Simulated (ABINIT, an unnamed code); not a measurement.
# RbCaH3 (Pm-3m): Bethe-Salpeter spectra with ABINIT, part 3 of 3

Wanted: excitons and ε₂ of RbCaH3 (Pm-3m).

ABINIT 10.8.3.22 (patched build) and the unnamed code; LDA and many-body steps on it, plane waves. Known limits of the many-body steps: not at the basis limit; no spin-orbit coupling; coarse k mesh; bindings not settled in the k mesh.

So far. Step 13 (Empty states on the mesh, 4×4×4 mesh, 28 bands): On this mesh the gap is 3.071 eV.

### Step 14. Denser, shifted k mesh (4×4×4)

This step: Bethe-Salpeter equation on LDA with a scissors shift, plane waves, norm-conserving pseudopotentials.

Contents of run.abi:

```
acell 3*1.0 Angstrom
rprim 
  4.547000000000 0.000000000000 0.000000000000
  0.000000000000 4.547000000000 0.000000000000
  0.000000000000 0.000000000000 4.547000000000
ntypat 3
znucl 37 20 1
natom 5
typat 1 2 3 3 3
xred 
  0.000000000000 0.000000000000 0.000000000000
  0.500000000000 0.500000000000 0.500000000000
  0.000000000000 0.500000000000 0.500000000000
  0.500000000000 0.000000000000 0.500000000000
  0.500000000000 0.500000000000 0.000000000000
pp_dirpath "pseudos"
pseudos "Rb.upf, Ca.upf, H.upf"
ecut 31
ngkpt 4 4 4
nshiftk 1
shiftk 0.11 0.21 0.31
kptopt 3
chksymbreak 0
istwfk *1
occopt 1
irdwfk 1
optdriver 99
bs_calctype 1
mbpt_sciss 2.417 eV
bs_loband 9
nband 19
bs_exchange_term 1
bs_coulomb_term 21
bs_coupling 0
bs_algorithm 2
bs_freq_mesh 0 11 0.1 eV
zcut 0.15 eV
ecuteps 3
ecutwfn 15.5
inclvkb 2
mdf_epsinf 3.33
irdden 1
bs_haydock_niter 300
bs_haydock_tol -0.02 0
indata_prefix "in"
outdata_prefix "out"
tmpdata_prefix "tmp"
```

The run is started by

```console
$ abinit run.abi > log
```

Numbers of over 12 decimals in the logs are rounded to 6 here.

What it wrote:

```text
.Version 10.8.3.22 of ABINIT. v10.8.2 released Aug 2026.

 Symmetries : space group Pm -3 m (#221); Bravais cP (primitive cubic)
[... echo of the input left out ...]
== DATASET  1 ==================================================================
-   mpi_nproc: 1, omp_nthreads: -1 (-1 if OMP is not activated)

--- !DatasetInfo
iteration_state: {dtset: 1, }
dimensions: {natom: 5, nkpt: 64, mband: 19, nsppol: 1, nspinor: 1, nspden: 1, mpw: 1863, }
cutoff_energies: {ecut:  15.5, pawecutdg:  -1.0, }
[...]
0.1000   2.8905   0.0023   2.2987   0.0007   2.6365   0.0013
   0.2000   2.8928   0.0046   2.2994   0.0013   2.6379   0.0027
[...]
0.8000   2.9401   0.0197   2.3126   0.0054   2.6650   0.0111
   0.9000   2.9541   0.0226   2.3164   0.0061   2.6729   0.0126

== END DATASET(S) ==============================================================
================================================================================

 -outvars: echo values of variables after computation  --------
           etotal      0.0000000000E+00
            nband          19
             nkpt          64
          spgroup         221
 [... the other variables as echoed above ...]

 Calculation completed.
```

This step gave:

```yaml
direct_gap_of_the_transition_levels: 5.488 eV
transitions_in_the_window: 1536
coulomb_term_of_one_mesh_cell: 0.6745 eV
```

### Step 15. Two recursion steps

run.abi, as its differences from that of step 14:

```diff
@@ -18,6 +18,6 @@
 ecut 31
-ngkpt 4 4 4
+ngkpt 2 2 2
 nshiftk 1
-shiftk 0.11 0.21 0.31
-kptopt 3
+shiftk 0 0 0
+kptopt 1
 chksymbreak 0
@@ -30,16 +30,14 @@
 bs_loband 9
-nband 19
+nband 14
 bs_exchange_term 1
-bs_coulomb_term 21
+bs_coulomb_term 11
 bs_coupling 0
 bs_algorithm 2
-bs_freq_mesh 0 11 0.1 eV
+bs_freq_mesh 0 8 0.05 eV
 zcut 0.15 eV
-ecuteps 3
+ecuteps 3.6
 ecutwfn 15.5
 inclvkb 2
-mdf_epsinf 3.33
-irdden 1
-bs_haydock_niter 300
-bs_haydock_tol -0.02 0
+irdscr 1
+bs_haydock_niter 2
 indata_prefix "in"
```

The run is started by

```console
$ abinit run.abi > log
```

What it wrote:

```text
.Version 10.8.3.22 of ABINIT. v10.8.2 released Aug 2026.

 Symmetries : space group Pm -3 m (#221); Bravais cP (primitive cubic)
[... echo of the input left out ...]
== DATASET  1 ==================================================================
-   mpi_nproc: 1, omp_nthreads: -1 (-1 if OMP is not activated)

--- !DatasetInfo
iteration_state: {dtset: 1, }
dimensions: {natom: 5, nkpt: 4, mband: 14, nsppol: 1, nspinor: 1, nspden: 1, mpw: 1856, }
cutoff_energies: {ecut:  15.5, pawecutdg:  -1.0, }
electrons: {nelect:   2.20000000E+01, charge:   0.00000000E+00, occopt:   1.00000000E+00, tsmear:   1.00000000E-02, }

 Exciton: Calculation of dielectric properties by solving the Bethe-Salpeter equation
 in frequency domain and reciprocal space on a transitions basis set.
 Based on a program developed by L. Reining, V. Olevano, F. Sottile,
 S. Albrecht, and G. Onida. Incorporated in ABINIT by M. Giantomassi.

.Using double precision arithmetic ; gwpc =  8

[... cell and pseudopotentials left out ...]
--------------------------------------------------------------------------------

 ==== K-mesh for the wavefunctions ====
 Number of points in the irreducible wedge :     4
[... list of points left out ...]
 Together with 48 symmetry operations and time-reversal symmetry
 yields     8 points in the full Brillouin Zone.

 ==== Q-mesh for the screening function ====
 Number of points in the irreducible wedge :     4
[... list of points left out ...]
 Together with 48 symmetry operations and time-reversal symmetry
 yields     8 points in the full Brillouin Zone.

 vcoul_init : cutoff-mode = AUXILIARY_FUNCTION
 q-points for optical limit:   1
     1)      0.000010    0.000020    0.000030
 setmesh: FFT mesh size selected  =    24x   24x   24
[...]
q = (  1.367552  0.000000  0.000000) [r.l.u.]
 q = (  0.000000  1.367552  0.000000) [r.l.u.]
 q = (  0.000000  0.000000  1.367552) [r.l.u.]
 q = (  1.367552  0.000000  0.000000) [r.l.u.]
 q = (  0.000000  1.367552  0.000000) [r.l.u.]
 q = (  0.000000  0.000000  1.367552) [r.l.u.]
 Number of electrons calculated from density =   21.9963; Expected =   22.0000
 average of density, n =  0.034672
 r_s =    1.9024
 omega_plasma =   17.9616 [eV]

. Writing resonant excitonic Hamiltonian on file out_BSR; file size=   0.00 [Gb].
 Writing KS-RPA macroscopic dielectric function without local fields to file: out_RPA_NLF_MDF
 Writing GW-RPA macroscopic dielectric function without local fields to file: out_GW_NLF_MDF
 WARNING: Haydock algorithm did not converge within   2.00E-02 after 2 iterations.
 WARNING: Haydock algorithm did not converge within   2.00E-02 after 2 iterations.
 WARNING: Haydock algorithm did not converge within   2.00E-02 after 2 iterations.
 WARNING: Haydock algorithm did not converge within   2.00E-02 after 2 iterations.
 WARNING: Haydock algorithm did not converge within   2.00E-02 after 2 iterations.
 WARNING: Haydock algorithm did not converge within   2.00E-02 after 2 iterations.
 Writing EXC Macroscopic dielectric function to file: out_EXC_MDF

 Macroscopic dielectric function:
 omega [eV] <KS_RPA_nlf>  <GW_RPA_nlf>  <BSE>
   0.0000   2.4446   0.0000   1.8346   0.0000   2.0789   0.0000
   0.0500   2.4450   0.0021   1.8346   0.0004   2.0790   0.0009
   0.1000   2.4460   0.0043   1.8348   0.0008   2.0795   0.0017
[...]
0.4000   2.4676   0.0177   1.8386   0.0031   2.0880   0.0069
   0.4500   2.4739   0.0201   1.8397   0.0035   2.0905   0.0079

== END DATASET(S) ==============================================================
================================================================================

 -outvars: echo values of variables after computation  --------
           etotal      0.0000000000E+00
            nband          14
             nkpt           4
          spgroup         221
 [... the other variables as echoed above ...]

 Calculation completed.
```

The run ended normally, though the input holds a fault or crude settings.

The fault put into this input: two recursion steps.

### Step 16. The runs together

```csv
run,mesh,transitions,broadening (eV),direct gap (eV),lowest state (eV),binding (eV),mesh cell's term (eV),tallest peak (eV),height
excitons,2×2×2,192,0.15,5.349,4.261,1.088,1.184,4.30,14.4
triplet (no exchange term),2×2×2,96,0.15,5.349,4.079,1.270,1.184,-,-
beyond Tamm-Dancoff,2×2×2,96,0.15,5.349,4.270,1.079,1.184,4.35,13.2
RPA with local fields (no direct term),2×2×2,192,0.15,5.349,-,-,-,9.40,9.70
model screening,2×2×2,192,0.15,5.349,-,-,1.349,4.20,13.6
"denser, shifted k mesh (4×4×4)",4×4×4,1536,0.15,5.488,-,-,0.674,7.20,7.03
"denser, shifted k mesh (4×4×4)",4×4×4,1536,0.15,5.488,-,-,0.674,7.20,7.03
```

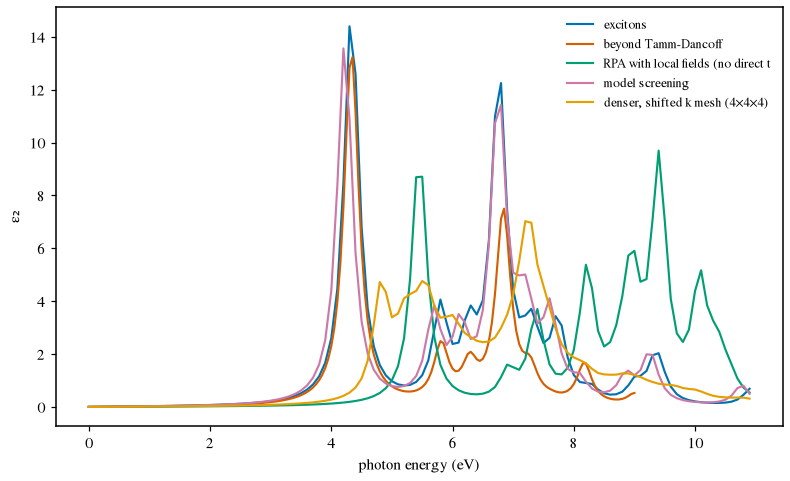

The spectra of the runs.

### Step 17. Outcome

```
excitons                               : lowest state 4.261 eV (not settled in the k mesh)
triplet (no exchange term)             : lowest state 4.079 eV (not settled in the k mesh)
beyond Tamm-Dancoff                    : lowest state 4.270 eV (not settled in the k mesh)
RPA with local fields (no direct term) : tallest peak 9.4 eV
model screening                        : tallest peak 4.2 eV
denser, shifted k mesh (4×4×4)         : tallest peak 7.2 eV
denser, shifted k mesh (4×4×4)         : tallest peak 7.2 eV
```

What this shows: On the 2×2×2 mesh the lowest exciton lies at 4.261 eV, 1.088 eV below the direct gap; one cell of the mesh carries a screened Coulomb term of 1.18 eV, so this binding is not shown settled. That state is dark or weak; the first strong one lies at 4.333 eV. Bindings below are those of the lowest state. Triplet (no exchange term), against «excitons (2×2×2)»: the lowest state moves by −0.182 eV (keys changed: nband, bs_exchange_term and bs_freq_mesh). Triplets are dark. Beyond Tamm-Dancoff, against «excitons (2×2×2)»: the lowest state moves by +0.009 eV (keys changed: nband, bs_coupling and bs_freq_mesh). RPA with local fields (no direct term), against «excitons (2×2×2)»: the tallest peak goes from 4.30 eV to 9.40 eV (keys changed: bs_coulomb_term, bs_algorithm, bs_haydock_niter and bs_haydock_tol). Model screening, against «excitons (2×2×2)»: the tallest peak goes from 4.30 eV to 4.20 eV (keys changed: bs_coulomb_term, bs_algorithm, irdscr, mdf_epsinf, irdden, bs_haydock_niter and bs_haydock_tol). Denser, shifted k mesh (4×4×4), against «model screening (2×2×2)»: the tallest peak goes from 4.20 eV to 7.20 eV (keys changed: ngkpt, shiftk, kptopt and ecuteps). Denser, shifted k mesh (4×4×4), against «denser, shifted k mesh (4×4×4)»: the tallest peak stays. For «beyond Tamm-Dancoff» the program prints the energy to 0.01 eV alone, so further digits and smaller shifts mean nothing. A rigid shift treats all transitions alike. In the G0W0 table the openings from the upper filled bands to the empty bands at the same k run from +2.42 to +3.33 eV (median +3.22), where the shift is +2.42 eV, so peaks stand off by such differences. Lines within a few meV of each other can be one level split by numerical noise, or distinct levels. Screening is static and electronic alone, and only transitions inside the band window count. The 2×2×2 mesh is coarse for this cell, which bears on the long-range parts of exchange and screening. The many-body steps are scalar-relativistic: spin-orbit coupling is not in them.

[Paths, hosts, dates, memory and timing lines, banners, echoed tables and standing remarks are left out of the program output.]

[Logs are printed without paths, hosts, clocks, repeated set-up lines and the standing remarks that a program may print on its own settings, such as how far it seeks lower states.]

[Runs of the session that timed out or met a known fault of the program may be left out.]

[Hosts, paths, dates, database ids (printed as entryN), source tags and the programs' standing remarks are cut or masked in the printed files.]

[G0W0 gaps are taken among the corrected bands and points alone; a level outside them can change the order at an edge.]

[Where the unnamed code stands beside ABINIT at settings called matched, ABINIT's density can come from a denser mesh and the files from another edition; pairs whose starting gaps differed by over 0.03 eV were left out, so agreement reads better than it is.]
